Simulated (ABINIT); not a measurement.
# TlI: band-structure run (part 1 of 4)

TlI (Pm-3m, 2 atoms in the cell), computed with Kohn-Sham DFT of a periodic cell, TB-mBJ, HGH LDA, no spin polarisation (ABINIT 10.8.3).

The structure derives from an entry of the Crystallography Open Database.

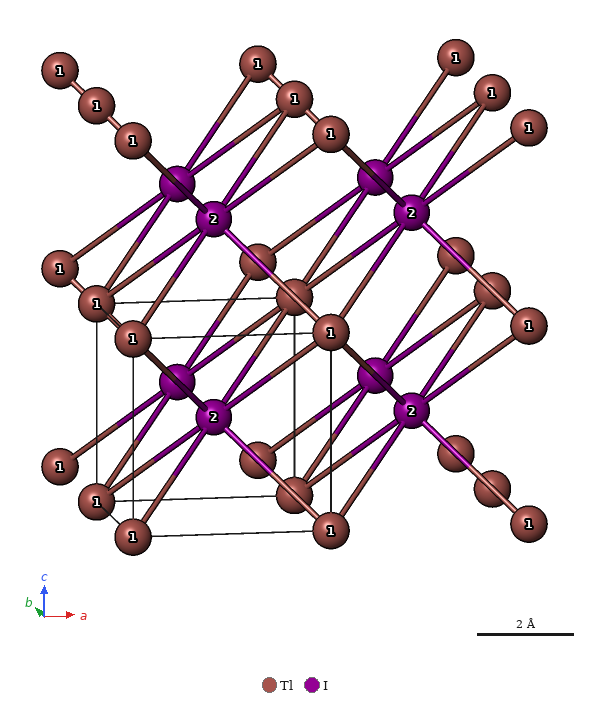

Fig. 1: The input geometry (ball-and-stick view of the cell of the calculation, repeated 2 × 2 × 2, seen slightly off an axis; atoms are numbered from 1 in the order of the input). An atom can appear more than once, as a periodic image. Near neighbours in the periodic cell (some may lie outside the picture): Tl has 8 I at 3.64 Å; I has 8 Tl at 3.64 Å.

## The input
```
# Datasets: ground state, then fixed potential
ndtset 2

# Pseudopotentials
pp_dirpath "./"
pseudos "Tl.hgh, I.hgh"

# Structure
acell 7.9330702712 7.9330702712 7.9330702712
rprim
     1.0000000000     0.0000000000     0.0000000000
     0.0000000000     1.0000000000     0.0000000000
     0.0000000000     0.0000000000     1.0000000000
ntypat 2
znucl 81 53
natom 2
typat 1 2
xred
     0.0000000000     0.0000000000     0.0000000000
     0.5000000000     0.5000000000     0.5000000000

# Plane-wave basis
ecut 22.0

# Exchange and correlation
ixc -208012
usekden 1

# Bands and occupations
occopt 3
tsmear 0.00183747

# SCF cycle
nstep 100
diemix 0.3
optforces 0
optstress 0

# Output
iomode 3
prtwf 0
prteig 0
prtebands 0
enunit 1
prtden1 1
prtkden1 1
prtvha1 1
prtvclmb1 1
prtpot1 1
prtelf1 1

# Dataset 1
kptopt1 1
ngkpt1 6 6 6
nshiftk1 1
shiftk1 0.0 0.0 0.0
nband1 9
tolvrs1 1.0e-9

# Dataset 2: bands along G-X-M-G-R-X
iscf2 -2
getden2 1
getkden2 1
nband2 15
nbdbuf2 4
tolwfr2 1.0e-11
kptopt2 -5
ndivsm2 8
prteig2 1
kptbounds2
     0.0000000000     0.0000000000     0.0000000000
     0.0000000000     0.5000000000     0.0000000000
     0.5000000000     0.5000000000     0.0000000000
     0.0000000000     0.0000000000     0.0000000000
     0.5000000000     0.5000000000     0.5000000000
     0.0000000000     0.5000000000     0.0000000000
```

Launched with:
```bash
mpirun --bind-to none -np 4 abinit run.abi > log 2>&1
```

## What the program printed
```
.Version 10.8.3 of ABINIT
 DATASET    1 : space group Pm -3 m (#221); Bravais cP (primitive cubic)
================================================================================
 Values of the parameters that define the memory need for DATASET  1.
     intxc =       0    ionmov =       0      iscf =       7    lmnmax =       6
     lnmax =       6     mgfft =      36  mpssoang =       3    mqgrid =    3001
     natom =       2  nloc_mem =       1    nspden =       1   nspinor =       1
    nsppol =       1      nsym =      48    n1xccc =       0    ntypat =       2
    occopt =       3   xclevel =       2
       mpw =        2479          nfft =       46656          nkpt =          20
================================================================================
================================================================================

 DATASET    2 : space group Pm -3 m (#221); Bravais cP (primitive cubic)
================================================================================
 Values of the parameters that define the memory need for DATASET  2.
     intxc =       0    ionmov =       0      iscf =      -2    lmnmax =       6
     lnmax =       6     mgfft =      36  mpssoang =       3    mqgrid =    3001
     natom =       2  nloc_mem =       1    nspden =       1   nspinor =       1
    nsppol =       1      nsym =      48    n1xccc =       0    ntypat =       2
    occopt =       3   xclevel =       2
       mpw =        2497          nfft =       46656          nkpt =          53
================================================================================
================================================================================

--------------------------------------------------------------------------------
------------- Echo of variables that govern the present computation ------------
--------------------------------------------------------------------------------
 -outvars: echo values of preprocessed input variables --------
            acell      7.9330702712E+00  7.9330702712E+00  7.9330702712E+00 Bohr
              amu      2.04383300E+02  1.26904470E+02
           diemix      3.00000000E-01
             ecut      2.20000000E+01 Hartree
           enunit           1
           getden1          0
           getden2          1
          getkden1          0
          getkden2          1
             iscf1          7
             iscf2         -2
                       outvar_i_n : Printing only first  50 k-points.
              ixc     -208012
           jdtset        1    2
                       outvar_i_n : Printing only first  50 k-points.
           kptopt1          1
           kptopt2         -5
         kptrlatt        6    0    0      0    6    0      0    0    6
          kptrlen1     4.75984216E+01
          kptrlen2     3.00000000E+01
            natom           2
            nband1          9
            nband2         15
           nbdbuf1          0
           nbdbuf2          4
           ndtset           2
           ndivsm1          0
           ndivsm2          8
            ngfft          36      36      36
             nkpt1         20
             nkpt2         53
            nstep         100
             nsym          48
           ntypat           2
           occopt           3
        optforces           0
        optstress           0
        prtebands           0
           prteig1          0
           prteig2          1
           prtelf1          1
           prtelf2          0
          prtkden           1
           prtpot1          1
           prtpot2          0
         prtvclmb1          1
         prtvclmb2          0
           prtvha1          1
           prtvha2          0
            prtwf           0
           shiftk1     0.00000000E+00  0.00000000E+00  0.00000000E+00
           shiftk2     5.00000000E-01  5.00000000E-01  5.00000000E-01
          spgroup         221
           tolvrs1     1.00000000E-09
           tolvrs2     0.00000000E+00
           tolwfr1     0.00000000E+00
           tolwfr2     1.00000000E-11
           tsmear      1.83747000E-03 Hartree
            typat      1  2
          usekden           1
                       outvars : Printing only first  50 k-points.
           xangst      0.0000000000E+00  0.0000000000E+00  0.0000000000E+00
                       2.0989999986E+00  2.0989999986E+00  2.0989999986E+00
            xcart      0.0000000000E+00  0.0000000000E+00  0.0000000000E+00
                       3.9665351356E+00  3.9665351356E+00  3.9665351356E+00
             xred      0.0000000000E+00  0.0000000000E+00  0.0000000000E+00
                       5.0000000000E-01  5.0000000000E-01  5.0000000000E-01
            znucl       81.00000   53.00000

================================================================================

 chkinp: Checking input parameters for consistency, jdtset=   1.

 chkinp: Checking input parameters for consistency, jdtset=   2.

================================================================================
== DATASET  1 ==================================================================

--- !DatasetInfo
iteration_state: {dtset: 1, }
dimensions: {natom: 2, nkpt: 20, mband: 9, nsppol: 1, nspinor: 1, nspden: 1, mpw: 2479, }
cutoff_energies: {ecut:  22.0, pawecutdg:  -1.0, }
electrons: {nelect:   1.00000000E+01, charge:   0.00000000E+00, occopt:   3.00000000E+00, tsmear:   1.83747000E-03, }
meta: {optdriver: 0, ionmov: 0, optcell: 0, iscf: 7, paral_kgb: 0, }
...

 Real(R)+Recip(G) space primitive vectors, cartesian coordinates (Bohr,Bohr^-1):
 R(1)=  7.9330703  0.0000000  0.0000000  G(1)=  0.1260546  0.0000000  0.0000000
 R(2)=  0.0000000  7.9330703  0.0000000  G(2)=  0.0000000  0.1260546  0.0000000
 R(3)=  0.0000000  0.0000000  7.9330703  G(3)=  0.0000000  0.0000000  0.1260546
 Unit cell volume ucvol=  4.9925670E+02 bohr^3
 Angles (23,13,12)=  9.00000000E+01  9.00000000E+01  9.00000000E+01 degrees

 getcut: wavevector=  0.0000  0.0000  0.0000  ngfft=  36  36  36
         ecut(hartree)=     22.000   => boxcut(ratio)=   2.14924

--- Pseudopotential description ------------------------------------------------
- pspini: atom type   1  psp file is ./Tl.hgh
    3    1    2    0      2001   0.00000      pspcod,pspxc,lmax,lloc,mmax,r2well

 pspatm : COMMENT -
  the projectors are not normalized,
  so that the KB energies are not consistent with
  definition in PRB44, 8503 (1991).
  However, this does not influence the results obtained hereafter.

- pspini: atom type   2  psp file is ./I.hgh
    3    1    2    0      2001   0.00000      pspcod,pspxc,lmax,lloc,mmax,r2well

 pspatm : COMMENT -
  the projectors are not normalized,
  so that the KB energies are not consistent with
  definition in PRB44, 8503 (1991).
  However, this does not influence the results obtained hereafter.

   5.69601991E+02                                ecore*ucvol(ha*bohr**3)
--------------------------------------------------------------------------------

================================================================================

--- !BeginCycle
iteration_state: {dtset: 1, }
solver: {iscf: 7, nstep: 100, nline: 4, wfoptalg: 0, }
tolerances: {tolvrs: 1.00E-09, }
...

     iter   Etot(hartree)      deltaE(h)  residm     vres2
 ETOT  1  -11.242111391868    -1.124E+01 6.059E-02 9.826E+01
 ETOT  2  -11.257964563518    -1.585E-02 5.442E-03 6.372E+01
 ETOT  3  -11.276737293029    -1.877E-02 1.911E-03 3.716E+00
 ETOT  4  -11.279363796830    -2.627E-03 1.294E-04 1.233E+00
 ETOT  5  -11.278299984400     1.064E-03 1.638E-05 4.754E-02
 ETOT  6  -11.278457356561    -1.574E-04 1.015E-05 2.875E-02
 ETOT  7  -11.278510783299    -5.343E-05 1.030E-06 1.680E-03
 ETOT  8  -11.278512658780    -1.875E-06 5.621E-07 1.726E-03
 ETOT  9  -11.278524044341    -1.139E-05 4.933E-08 2.151E-03
 ETOT 10  -11.278549668937    -2.562E-05 2.371E-08 2.477E-02
 ETOT 11  -11.278551775081    -2.106E-06 1.622E-08 5.166E-04
 ETOT 12  -11.278546210644     5.564E-06 3.636E-09 1.789E-05
 ETOT 13  -11.278544701395     1.509E-06 4.994E-10 7.376E-06
 ETOT 14  -11.278543302908     1.398E-06 2.139E-10 4.050E-07
 ETOT 15  -11.278543161343     1.416E-07 5.143E-11 9.236E-09
 ETOT 16  -11.278543174109    -1.277E-08 1.625E-11 1.310E-09
 ETOT 17  -11.278543158847     1.526E-08 4.472E-12 2.729E-10

 At SCF step   17       vres2   =  2.73E-10 < tolvrs=  1.00E-09 =>converged.

Result for kinetic energy density :

--------------------------------------------------------------------------------
 Total kinetic energy density [Ha/Bohr^3]
)     Maximum=    9.2134E-02  at reduced coord.    0.5000    0.5000    0.6111
)     Minimum=    2.5013E-05  at reduced coord.    0.0000    0.0000    0.0000
   Integrated=    4.0441E+00
--------------------------------------------------------------------------------

 Compute gradient of the electron density
 Electron Localization Function (ELF) [min:0;max:1]
)     Maximum=    9.8108E-01  at reduced coord.    0.0000    0.0000    0.8056
)     Minimum=    6.3522E-08  at reduced coord.    0.5000    0.5000    0.5000
   Integrated=    2.0442E+02

--------------------------------------------------------------------------------
 End of ELF section

--- !ResultsGS
iteration_state: {dtset: 1, }
comment   : Summary of ground state results
lattice_vectors:
- [  7.9330703,   0.0000000,   0.0000000, ]
- [  0.0000000,   7.9330703,   0.0000000, ]
- [  0.0000000,   0.0000000,   7.9330703, ]
lattice_lengths: [   7.93307,    7.93307,    7.93307, ]
lattice_angles: [ 90.000,  90.000,  90.000, ] # degrees, (23, 13, 12)
lattice_volume:   4.9925670E+02
convergence: {deltae:  1.526E-08, res2:  2.729E-10, residm:  4.472E-12, diffor:  0.000E+00, }
etotal    :  -1.12785432E+01
entropy   :   0.00000000E+00
fermie    :  -9.79874591E-03
cartesian_stress_tensor: null
pressure_GPa: null
xred      :
- [  0.0000E+00,   0.0000E+00,   0.0000E+00, Tl]
- [  5.0000E-01,   5.0000E-01,   5.0000E-01,  I]
cartesian_forces: null
force_length_stats: {min: null, max: null, mean: null, }
...

 Integrated electronic density in atomic spheres:
 ------------------------------------------------
 Atom  Sphere_radius  Integrated_density
    1        2.00000          0.74900948
    2        2.00000          2.88370446
================================================================================

 ----iterations are completed or convergence reached----

 Mean square residual over all n,k,spin=   24.999E-15; max=  44.723E-13
 reduced coordinates (array xred) for    2 atoms
       0.000000000000      0.000000000000      0.000000000000
       0.500000000000      0.500000000000      0.500000000000
 rms dE/dt=  0.0000E+00; max dE/dt=  0.0000E+00; dE/dt below (all hartree)
    1       0.000000000000      0.000000000000      0.000000000000
    2       0.000000000000      0.000000000000      0.000000000000

 cartesian coordinates (angstrom) at end:
    1      0.00000000000000     0.00000000000000     0.00000000000000
    2      2.09899999858157     2.09899999858157     2.09899999858157
 length scales=  7.933070271200  7.933070271200  7.933070271200 bohr
              =  4.197999997163  4.197999997163  4.197999997163 angstroms
 Fermi (or HOMO) energy (eV) =  -0.26664   Average Vxc (eV)=  -7.92263
 Eigenvalues (   eV  ) for nkpt=  20  k points:
 kpt#   1, nband=  9, wtk=  0.00463, kpt=  0.0000  0.0000  0.0000 (reduced coord)
 -12.97860   -5.57475   -2.23121   -2.23121   -2.23121    4.83575    4.83575    5.45233
   5.45233
 prteigrs : prtvol=0 or 1, do not print more k-points.

--- !EnergyTerms
iteration_state     : {dtset: 1, }
comment             : Components of total free energy in Hartree
kinetic             :  4.04413008586437E+00
hartree             :  1.57921402379910E+00
xc                  : -4.54976343720689E-01
Ewald energy        : -1.24948196457274E+01
psp_core            :  1.14090003770183E+00
local_psp           : -4.98489918874357E+00
non_local_psp       : -1.08092128011796E-01
internal            : -1.12785431588381E+01
'-kT*entropy'       : -8.40377496245436E-12
total_energy        : -1.12785431588465E+01
total_energy_eV     : -3.06904794187339E+02
band_energy         : -1.90488743799514E+00
...

================================================================================
== DATASET  2 ==================================================================

--- !DatasetInfo
iteration_state: {dtset: 2, }
dimensions: {natom: 2, nkpt: 53, mband: 15, nsppol: 1, nspinor: 1, nspden: 1, mpw: 2497, }
cutoff_energies: {ecut:  22.0, pawecutdg:  -1.0, }
electrons: {nelect:   1.00000000E+01, charge:   0.00000000E+00, occopt:   3.00000000E+00, tsmear:   1.83747000E-03, }
meta: {optdriver: 0, ionmov: 0, optcell: 0, iscf: -2, paral_kgb: 0, }
...

 mkfilename : getden/=0, take file _DEN from output of DATASET   1.

 mkfilename : getkden/=0, take file _KDEN from output of DATASET   1.

 Real(R)+Recip(G) space primitive vectors, cartesian coordinates (Bohr,Bohr^-1):
 R(1)=  7.9330703  0.0000000  0.0000000  G(1)=  0.1260546  0.0000000  0.0000000
 R(2)=  0.0000000  7.9330703  0.0000000  G(2)=  0.0000000  0.1260546  0.0000000
 R(3)=  0.0000000  0.0000000  7.9330703  G(3)=  0.0000000  0.0000000  0.1260546
 Unit cell volume ucvol=  4.9925670E+02 bohr^3
 Angles (23,13,12)=  9.00000000E+01  9.00000000E+01  9.00000000E+01 degrees

 getcut: wavevector=  0.0000  0.0000  0.0000  ngfft=  36  36  36
         ecut(hartree)=     22.000   => boxcut(ratio)=   2.14924
--------------------------------------------------------------------------------
```

The TB-mBJ band structure behind this (2 atoms in its input) took 55 s (wall time) on 4 MPI ranks of AMD EPYC 7R43 (Zen 3). The host was shared, so the time is rough.
